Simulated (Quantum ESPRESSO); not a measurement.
# AlAs (F-43m): potentials for phonons, part 2 of 3

Wanted: the same phonon run on AlAs (F-43m) at several levels.

Quantum ESPRESSO 7.5; DFT LDA, scalar-relativistic, plane waves, PseudoDojo norm-conserving pseudopotentials.

So far. Step 2 (A first look): A gap of 1.3 eV opens on this mesh, so the crystal is taken as an insulator; the start stands at -1.5 GPa. Step 4 (Self-consistent run for the response): The cell stands at -0.062 GPa, close enough for phonons. The relaxed cell has a = 5.623 Å (conventional setting).

## Step 5: Linear response at Γ

At q = 0 one unit cell holds all displacements; symmetry groups them into irreducible representations that are solved one by one. The response to a field gives ε∞ and the Born charges, which polar modes need.

File ph.in:

```
phonons
&INPUTPH
  prefix = 'x'
  outdir = './tmp'
  fildyn = 'g.dyn'
  tr2_ph = 1.0d-18
  epsil  = .true.
/
0.000000000000 0.000000000000 0.000000000000
```

Started as:

```sh
> OMP_NUM_THREADS=1 mpirun -n 8 ph.x -nk 8 -in ph.in > ph.out
```

The log of the run:

```text
[banners, grids, parts of the stress and lines that vanish by symmetry left out]
[banner, memory and clock lines left out]
Program PHONON v.7.5

     ./tmp/x.save/

     IMPORTANT: XC functional enforced from input :
     Exchange-correlation= PW
                           (   1   4   0   0   0   0   0)
     Any further DFT definition will be discarded
     Please, verify this is what you really want

     G-vector sticks info

     Reading collected, re-writing distributed wavefunctions in ./tmp/

     Number and degeneracy of irreps per q-point
       N         xq(1)         xq(2)         xq(3)   N irreps
       1   0.000000000   0.000000000   0.000000000       2
        3   3

     Calculation of q =    0.0000000   0.0000000   0.0000000

     phonons

     bravais-lattice index     =            0
     lattice parameter (alat)  =       7.5133  a.u.
     unit-cell volume          =     299.8946 (a.u.)^3
     number of atoms/cell      =            2
     number of atomic types    =            2
     kinetic-energy cut-off    =      80.0000  Ry
     charge density cut-off    =     320.0000  Ry
     convergence threshold     =      1.0E-18
     beta                      =       0.7000
     number of iterations used =            4
     Exchange-correlation= PW
                           (   1   4   0   0   0   0   0)

     celldm(1)=    7.51325  celldm(2)=    0.00000  celldm(3)=    0.00000
     celldm(4)=    0.00000  celldm(5)=    0.00000  celldm(6)=    0.00000

     crystal axes: (cart. coord. in units of alat)
               a(1) = ( -0.7071  0.0000  0.7071 )
               a(2) = (  0.0000  0.7071  0.7071 )
               a(3) = ( -0.7071  0.7071  0.0000 )

     reciprocal axes: (cart. coord. in units 2 pi/alat)
               b(1) = ( -0.7071 -0.7071  0.7071 )
               b(2) = (  0.7071  0.7071  0.7071 )
               b(3) = ( -0.7071  0.7071 -0.7071 )

     Atoms inside the unit cell:

     Cartesian axes

     site n.  atom      mass           positions (alat units)
        1  Al     26.9815   tau(    1) = (    0.00000    0.00000    0.00000  )
        2  As     74.9216   tau(    2) = (   -0.35355    0.35355    0.35355  )

     Computing dynamical matrix for
                    q = (   0.0000000   0.0000000   0.0000000 )

     25 Sym.Ops. (with q -> -q+G )

     G cutoff =  457.5578  (  29003 G-vectors)     FFT grid: ( 45, 45, 45)
     number of k points=    72
                       cart. coord. in units 2pi/alat
        k(    1) = (   0.0000000   0.0000000   0.0000000), wk =   0.0011574
        k(    2) = (  -0.0589256   0.0589256  -0.0589256), wk =   0.0092593
        k(    3) = (  -0.1178511   0.1178511  -0.1178511), wk =   0.0092593
        [... further k-points left out ...]

     PseudoPot. # 1 for Al read from file:
     ./pseudo/Al.upf
     Pseudo is Norm-conserving + core correction, Zval =  3.0
     Using radial grid of 1854 points,  6 beta functions with:
                l(1) =   0
                l(2) =   0
                l(3) =   1
                l(4) =   1
                l(5) =   2
                l(6) =   2

     PseudoPot. # 2 for As read from file:
     ./pseudo/As.upf
     Pseudo is Norm-conserving + core correction, Zval = 15.0
     Using radial grid of 1326 points,  6 beta functions with:
                l(1) =   0
                l(2) =   0
                l(3) =   1
                l(4) =   1
                l(5) =   2
                l(6) =   2

     Mode symmetry, T_d (-43m)  point group:

     Electric field:
     Dielectric constant
     Born effective charges as d Force / d E

     Atomic displacements:
     There are    2 irreducible representations

     Representation     1      3 modes -  To be done

     Representation     2      3 modes -  To be done

     Alpha used in Ewald sum =   2.8000

     Electric Fields Calculation

      iter #   1   av.it.:   8.2
      thresh= 1.000E-02 alpha_mix =  0.700 |ddv_scf|^2 =  2.043E-07

      iter #   2   av.it.:  14.9
      thresh= 4.520E-05 alpha_mix =  0.700 |ddv_scf|^2 =  1.725E-08

      iter #   3   av.it.:  15.7
      thresh= 1.313E-05 alpha_mix =  0.700 |ddv_scf|^2 =  5.978E-10

      iter #   4   av.it.:  15.5
      thresh= 2.445E-06 alpha_mix =  0.700 |ddv_scf|^2 =  7.394E-12

      iter #   5   av.it.:  15.1
      thresh= 2.719E-07 alpha_mix =  0.700 |ddv_scf|^2 =  2.387E-14

      iter #   6   av.it.:  14.2
      thresh= 1.545E-08 alpha_mix =  0.700 |ddv_scf|^2 =  6.052E-16

      iter #   7   av.it.:  15.4
      thresh= 2.460E-09 alpha_mix =  0.700 |ddv_scf|^2 =  3.617E-18

      iter #   8   av.it.:  15.5
      thresh= 1.902E-10 alpha_mix =  0.700 |ddv_scf|^2 =  4.429E-20

     End of electric fields calculation

          Dielectric constant in cartesian axis

          (       9.449543992      -0.000000000      -0.000000000 )
          (      -0.000000000       9.449543992       0.000000000 )
          (      -0.000000000       0.000000000       9.449543992 )

          Effective charges (d Force / dE) in cartesian axis without acoustic sum rule applied (asr)

           atom    1  Al    Mean Z*:        2.12958
      Ex  (        2.12958        0.00000        0.00000 )
      Ey  (       -0.00000        2.12958        0.00000 )
      Ez  (        0.00000        0.00000        2.12958 )
           atom    2  As    Mean Z*:       -2.13634
      Ex  (       -2.13634        0.00000        0.00000 )
      Ey  (        0.00000       -2.13634        0.00000 )
      Ez  (        0.00000        0.00000       -2.13634 )

          Effective charges Sum: Mean:       -0.00676
             -0.00676        0.00000        0.00000
              0.00000       -0.00676        0.00000
              0.00000        0.00000       -0.00676

          Effective charges (d Force / dE) in cartesian axis with asr applied:
           atom    1  Al    Mean Z*:        2.13296
      E*x (        2.13296       -0.00000       -0.00000 )
      E*y (       -0.00000        2.13296       -0.00000 )
      E*z (       -0.00000       -0.00000        2.13296 )
           atom    2  As    Mean Z*:       -2.13296
      E*x (       -2.13296        0.00000        0.00000 )
      E*y (        0.00000       -2.13296        0.00000 )
      E*z (        0.00000        0.00000       -2.13296 )

     Representation #   1 modes #   1   2   3

     Self-consistent Calculation

      iter #   1   av.it.:  10.9
      thresh= 1.000E-02 alpha_mix =  0.700 |ddv_scf|^2 =  4.339E-06

      iter #   2   av.it.:  15.9
      thresh= 2.083E-04 alpha_mix =  0.700 |ddv_scf|^2 =  1.071E-06

      iter #   3   av.it.:  15.4
      thresh= 1.035E-04 alpha_mix =  0.700 |ddv_scf|^2 =  6.362E-10

      iter #   4   av.it.:  13.7
      thresh= 2.522E-06 alpha_mix =  0.700 |ddv_scf|^2 =  3.387E-12

      iter #   5   av.it.:  14.6
      thresh= 1.840E-07 alpha_mix =  0.700 |ddv_scf|^2 =  9.150E-14

      iter #   6   av.it.:  14.1
      thresh= 3.025E-08 alpha_mix =  0.700 |ddv_scf|^2 =  9.144E-16

      iter #   7   av.it.:  14.9
      thresh= 3.024E-09 alpha_mix =  0.700 |ddv_scf|^2 =  1.714E-17

      iter #   8   av.it.:  14.3
      thresh= 4.140E-10 alpha_mix =  0.700 |ddv_scf|^2 =  9.817E-19

     End of self-consistent calculation

     Convergence has been achieved

     Representation #   2 modes #   4   5   6

     Self-consistent Calculation

      iter #   1   av.it.:   5.1
      thresh= 1.000E-02 alpha_mix =  0.700 |ddv_scf|^2 =  1.699E-09

      iter #   2   av.it.:  15.0
      thresh= 4.122E-06 alpha_mix =  0.700 |ddv_scf|^2 =  1.093E-10

      iter #   3   av.it.:  15.8
      thresh= 1.045E-06 alpha_mix =  0.700 |ddv_scf|^2 =  1.622E-11

      iter #   4   av.it.:  15.6
      thresh= 4.027E-07 alpha_mix =  0.700 |ddv_scf|^2 =  3.840E-13

      iter #   5   av.it.:  15.2
      thresh= 6.197E-08 alpha_mix =  0.700 |ddv_scf|^2 =  1.492E-15

      iter #   6   av.it.:  15.3
      thresh= 3.862E-09 alpha_mix =  0.700 |ddv_scf|^2 =  2.312E-17

      iter #   7   av.it.:  15.0
      thresh= 4.808E-10 alpha_mix =  0.700 |ddv_scf|^2 =  5.965E-19

     End of self-consistent calculation

     Convergence has been achieved

     Number of q in the star =    1
     List of q in the star:
          1   0.000000000   0.000000000   0.000000000

          Dielectric constant in cartesian axis

          (       9.449543992      -0.000000000      -0.000000000 )
          (      -0.000000000       9.449543992       0.000000000 )
          (      -0.000000000       0.000000000       9.449543992 )

          Effective charges (d Force / dE) in cartesian axis without acoustic sum rule applied (asr)

           atom    1  Al    Mean Z*:        2.12958
      Ex  (        2.12958        0.00000        0.00000 )
      Ey  (       -0.00000        2.12958        0.00000 )
      Ez  (        0.00000        0.00000        2.12958 )
           atom    2  As    Mean Z*:       -2.13634
      Ex  (       -2.13634        0.00000        0.00000 )
      Ey  (        0.00000       -2.13634        0.00000 )
      Ez  (        0.00000        0.00000       -2.13634 )

          Effective charges Sum: Mean:       -0.00676
             -0.00676        0.00000        0.00000
              0.00000       -0.00676        0.00000
              0.00000        0.00000       -0.00676

          Effective charges (d Force / dE) in cartesian axis with asr applied:
           atom    1  Al    Mean Z*:        2.13296
      E*x (        2.13296       -0.00000       -0.00000 )
      E*y (       -0.00000        2.13296       -0.00000 )
      E*z (       -0.00000       -0.00000        2.13296 )
           atom    2  As    Mean Z*:       -2.13296
      E*x (       -2.13296        0.00000        0.00000 )
      E*y (        0.00000       -2.13296        0.00000 )
      E*z (        0.00000        0.00000       -2.13296 )

     Diagonalizing the dynamical matrix

     q = (    0.000000000   0.000000000   0.000000000 )

 **************************************************************************
     freq (    1) =       0.123482 [THz] =       4.118913 [cm-1]
     freq (    2) =       0.123482 [THz] =       4.118913 [cm-1]
     freq (    3) =       0.123482 [THz] =       4.118913 [cm-1]
     freq (    4) =      10.769297 [THz] =     359.225071 [cm-1]
     freq (    5) =      10.769297 [THz] =     359.225071 [cm-1]
     freq (    6) =      10.769297 [THz] =     359.225071 [cm-1]
 **************************************************************************

     Mode symmetry, T_d (-43m)  point group:

     freq (   1-   3) =          4.1  [cm-1]   --> T_2  G_15 P_4   I+R
     freq (   4-   6) =        359.2  [cm-1]   --> T_2  G_15 P_4   I+R
```

The job ended after 3.8 min (8 MPI ranks of Intel Xeon at 2.70GHz, shared host).

Numbers from this step:

```
miss of the charge sum rule                                       : 0.006760 e
largest acoustic frequency at the zone centre before the sum rule : 4.12 cm⁻¹
highest optical zone-centre mode (no LO-TO term)                  : 359.2 cm⁻¹
lowest optical zone-centre mode                                   : 359.2 cm⁻¹
mean high-frequency dielectric constant                           : 9.450
largest Born charge in size (third of the trace)                  : 2.136 e
```

Born charge (rows field, columns displacement), before the sum rule (e), principal values of the symmetric part by kind of site:

```
atom  atoms with these values    low  middle   high   mean
 Al1                        1   2.13    2.13   2.13   2.13
 As2                        1  -2.14   -2.14  -2.14  -2.14
```

In full for As2:

```
-2.14  0.00  0.00
 0.00 -2.14  0.00
 0.00  0.00 -2.14
```

High-frequency dielectric tensor:

```
9.45 0.00 0.00
0.00 9.45 0.00
0.00 0.00 9.45
```

The acoustic modes at Γ come out as far as 4.1 cm⁻¹ from zero, where they should vanish, a small numerical error; the Born charges miss their sum rule by 0.0068 e, which is good.

## Step 6: Modes with the sum rule

A rigid shift of the crystal must cost nothing, but grids and finite bases break this; the acoustic sum rule is imposed before the matrix is diagonalised again. With Born charges the intensities follow, and the static dielectric tensor.

File dynmat.in:

```
&INPUT
  fildyn = 'g.dyn'
  asr    = 'simple'
  fileig = 'dynmat.eig'
  lperm  = .true.
/
```

Started as:

```sh
> dynmat.x -in dynmat.in > dynmat.out
```

The log of the run:

```text
[banner, memory and clock lines left out]
Program DYNMAT v.7.5

     Reading Dynamical Matrix from file g.dyn
     ...Force constants read
     ...epsilon and Z* read
     A direction for q was not specified:TO-LO splitting will be absent

     Polarizability (A^3 units)
     multiply by 0.262019 for Clausius-Mossotti correction
        29.881017   -0.000000   -0.000000
        -0.000000   29.881017    0.000000
        -0.000000    0.000000   29.881017

     IR activities are in (D/A)^2/amu units

# mode   [cm-1]    [THz]      IR
    1      0.00    0.0000    0.0000
    2      0.00    0.0000    0.0000
    3      0.00    0.0000    0.0000
    4    359.21   10.7689    5.2911
    5    359.21   10.7689    5.2911
    6    359.21   10.7689    5.2911

Electronic dielectric permittivity tensor (relative, adimensional)
         9.449544   -0.000000   -0.000000
        -0.000000    9.449544    0.000000
        -0.000000    0.000000    9.449544

 ... with zone-center polar mode contributions
        11.417538    0.000000    0.000000
         0.000000   11.417538    0.000000
         0.000000    0.000000   11.417538
```

Elapsed: 0.72 s, on 1 thread.

Numbers from this step:

* mean static dielectric constant: 11.42

Unit eigenvectors of the mass-weighted matrix after the sum rule; no LO-TO term. The modes at Γ (shares of kinetic energy by element, %):

```
mode  frequency (cm⁻¹)  symmetry  Al %  As %
   1               0.0  acoustic    26    74
   2               0.0  acoustic    26    74
   3               0.0  acoustic    26    74
   4             359.2        T2    74    26
   5             359.2        T2    74    26
   6             359.2        T2    74    26
```

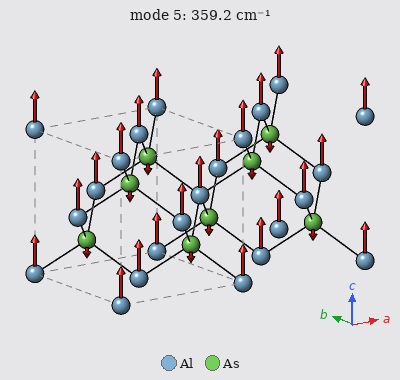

Displacement patterns of mode 5 at Γ; arrows are exaggerated. Bonds to atoms that aren't drawn are left out. 2×1×1 conventional cells are drawn. Some periodic images of atoms are drawn too.

Degenerate modes summed, no LO-TO term. Infrared lines, with heights relative to the strongest:

```
position (cm⁻¹)  lines merged  label  IR intensity, relative
            359             3     T2                     100
```

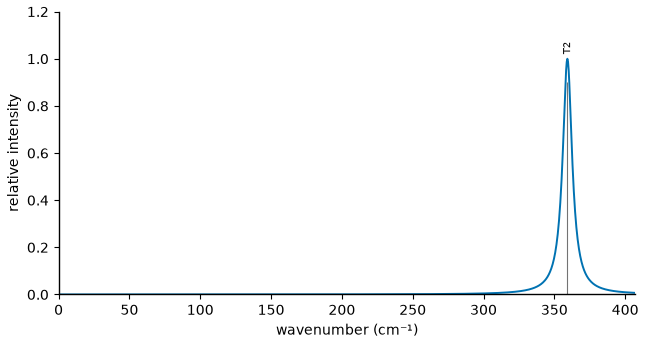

The infrared spectrum, broadened with Lorentzians of width 8 cm⁻¹; bars mark the lines.

Static dielectric tensor (ions relaxed, fixed cell):

```
11.42  0.00  0.00
 0.00 11.42  0.00
 0.00  0.00 11.42
```

The rule moves no optical mode by more than 0.1 cm⁻¹.

## Step 7: The LO-TO splitting (1 0 0)

A longitudinal polar mode sets up a macroscopic field that stiffens it; the term hangs on the direction from which q goes to zero.

File dynmat.in:

```
&INPUT
  fildyn = 'g.dyn'
  asr    = 'simple'
  fileig = 'dynmat.eig'
  q(1)   = 1.0
  q(2)   = 0.0
  q(3)   = 0.0
/
```

Started as:

```sh
> dynmat.x -in dynmat.in > dynmat.out
```

The log of the run:

```text
[banner, memory and clock lines left out]
Program DYNMAT v.7.5

     Reading Dynamical Matrix from file g.dyn
     ...Force constants read
     ...epsilon and Z* read

     Polarizability (A^3 units)
     multiply by 0.262019 for Clausius-Mossotti correction
        29.881017   -0.000000   -0.000000
        -0.000000   29.881017    0.000000
        -0.000000    0.000000   29.881017

     IR activities are in (D/A)^2/amu units

# mode   [cm-1]    [THz]      IR
    1     -0.00   -0.0000    0.0000
    2      0.00    0.0000    0.0000
    3      0.00    0.0000    0.0000
    4    359.21   10.7689    5.2911
    5    359.21   10.7689    5.2911
    6    394.85   11.8373    5.2911
```

Elapsed: 0.75 s, on 1 thread.

This step gave:

```yaml
highest_mode_moved_by_the_lo_to_term: 394.9 cm⁻¹
```

Zone-centre frequencies as printed; negative means imaginary. Modes:

```csv
mode,frequency (cm⁻¹)
1,0
2,0
3,0
4,359.2
5,359.2
6,394.9
```

The field moves one mode, from 359 to 395 cm⁻¹; the others stay.

## Step 8: Relaxation, LDA, JTH PAW

Each level has its own equilibrium cell, and frequencies belong to that cell.

The potential files change with the level, under the same file names as before.

This step: DFT LDA, scalar-relativistic, plane waves, JTH PAW pseudopotentials (Quantum ESPRESSO 7.5).

File relax.in:

```
&CONTROL
  calculation   = 'vc-relax'
  prefix        = 'x'
  outdir        = './tmp'
  pseudo_dir    = './pseudo'
  tprnfor       = .true.
  tstress       = .true.
  forc_conv_thr = 2.0d-05
  etot_conv_thr = 1.0d-07
  nstep         = 40
/
&SYSTEM
  ibrav       = 0
  nat         = 2
  ntyp        = 2
  ecutwfc     = 40.0
  ecutrho     = 200.0
  occupations = 'fixed'
  nbnd        = 11
/
&ELECTRONS
  conv_thr         = 1.0d-11
  mixing_beta      = 0.7
  electron_maxstep = 100
/
&IONS
/
&CELL
  press_conv_thr = 0.2
/
ATOMIC_SPECIES
 Al     26.9815  Al.upf
 As     74.9216  As.upf
CELL_PARAMETERS angstrom
    -2.811344032    0.000000000    2.811344032
     0.000000000    2.811344032    2.811344032
    -2.811344032    2.811344032    0.000000000
ATOMIC_POSITIONS crystal
 Al     0.000000000   0.000000000   0.000000000
 As     0.250000000   0.250000000   0.250000000
K_POINTS automatic
 10 10 10 0 0 0
```

Started as:

```sh
> OMP_NUM_THREADS=1 mpirun -n 8 pw.x -nk 8 -in relax.in > relax.out
```

The log of the run:

```text
[banners, grids, parts of the stress and lines that vanish by symmetry left out]
[banner, memory and clock lines left out]
Program PWSCF v.7.5

[...]
kinetic-energy cutoff     =      40.0000  Ry
     charge density cutoff     =     200.0000  Ry
     scf convergence threshold =      1.0E-11
[...]
energy convergence thresh.=      1.0E-07
     force convergence thresh. =      2.0E-05
     press convergence thresh. =      2.0E-01
     Exchange-correlation= SLA PW NOGX NOGC
                           (   1   4   0   0   0   0   0)
[...]
24 Sym. Ops. (no inversion) found
[...]
number of k points=    47
[...]
End of self-consistent calculation
[...]
highest occupied, lowest unoccupied level (ev):     6.3576    7.6764
!    total energy              =    -388.46908976 Ry
[...]
convergence has been achieved in   9 iterations
[...]
kinetic-energy cutoff     =      40.0000  Ry
     charge density cutoff     =     200.0000  Ry
     scf convergence threshold =      1.0E-13
[...]
press convergence thresh. =      2.0E-01
     Exchange-correlation= SLA PW NOGX NOGC
                           (   1   4   0   0   0   0   0)
[...]
24 Sym. Ops. (no inversion) found
[...]
number of k points=    47
[...]
End of self-consistent calculation
[...]
highest occupied, lowest unoccupied level (ev):     6.3349    7.6571
!    total energy              =    -388.46909355 Ry
[...]
convergence has been achieved in  11 iterations
[...]
atom    1 type  1   force =    -0.00000000   -0.00000000   -0.00000000
     atom    2 type  2   force =    -0.00000000   -0.00000000   -0.00000000
     Total force =     0.000000     Total SCF correction =     0.000000
[...]
total   stress  (Ry/bohr**3)                   (kbar)     P=       -0.01
[...]
XML data file, charge density, pseudopotentials, collected wavefunctions
```

Wall time 13 s (8 MPI ranks).

Little changed from the start: no atom moved by 0.005 Å and no cell edge by 0.1 %.

Numbers from this step:

- volume per atom: 22.27 Å³
- pressure: -0.001 GPa

The volume changes by +0.2 % from the cell with which this run began.

## Step 9: Self-consistent run for the response, LDA, JTH PAW

File scf.in:

```
&CONTROL
  calculation = 'scf'
  prefix      = 'x'
  outdir      = './tmp'
  pseudo_dir  = './pseudo'
  tprnfor     = .true.
  tstress     = .true.
/
&SYSTEM
  ibrav       = 0
  nat         = 2
  ntyp        = 2
  ecutwfc     = 40.0
  ecutrho     = 200.0
  occupations = 'fixed'
  nbnd        = 11
/
&ELECTRONS
  conv_thr         = 1.0d-12
  mixing_beta      = 0.7
  electron_maxstep = 100
/
ATOMIC_SPECIES
 Al     26.9815  Al.upf
 As     74.9216  As.upf
CELL_PARAMETERS angstrom
    -2.813259272    0.000000000    2.813259272
     0.000000000    2.813259272    2.813259272
    -2.813259272    2.813259272    0.000000000
ATOMIC_POSITIONS crystal
 Al     0.000000000   0.000000000   0.000000000
 As     0.250000000   0.250000000   0.250000000
K_POINTS automatic
 12 12 12 0 0 0
```

Started as:

```sh
> OMP_NUM_THREADS=1 mpirun -n 8 pw.x -nk 8 -in scf.in > scf.out
```

The log of the run:

```text
[banners, grids, parts of the stress and lines that vanish by symmetry left out]
[banner, memory and clock lines left out]
Program PWSCF v.7.5

[...]
kinetic-energy cutoff     =      40.0000  Ry
     charge density cutoff     =     200.0000  Ry
     scf convergence threshold =      1.0E-12
[...]
Exchange-correlation= SLA PW NOGX NOGC
                           (   1   4   0   0   0   0   0)
[...]
24 Sym. Ops. (no inversion) found
[...]
number of k points=    72
[...]
End of self-consistent calculation
[...]
highest occupied, lowest unoccupied level (ev):     6.3347    7.6571
!    total energy              =    -388.46911201 Ry
[...]
convergence has been achieved in  10 iterations
[...]
atom    1 type  1   force =    -0.00000000   -0.00000000    0.00000000
     atom    2 type  2   force =    -0.00000000   -0.00000000    0.00000000
     Total force =     0.000000     Total SCF correction =     0.000000
[...]
total   stress  (Ry/bohr**3)                   (kbar)     P=        0.00
[...]
XML data file, charge density, pseudopotentials, collected wavefunctions
```

It took 4.3 s on 8 MPI ranks; 32 s of CPU time.

Read from the output:

```yaml
pressure: 0 GPa
```

(Continued in part 3 of 3.)

[Host names and launcher messages were left out of these logs when they were recorded.]

[Logs are printed without paths, hosts, clocks, repeated set-up lines and the standing remarks that a program may print on its own settings, such as how far it seeks lower states.]

[Hosts, paths, dates, database ids (printed as entryN), source tags and the programs' standing remarks are cut or masked in the printed files.]
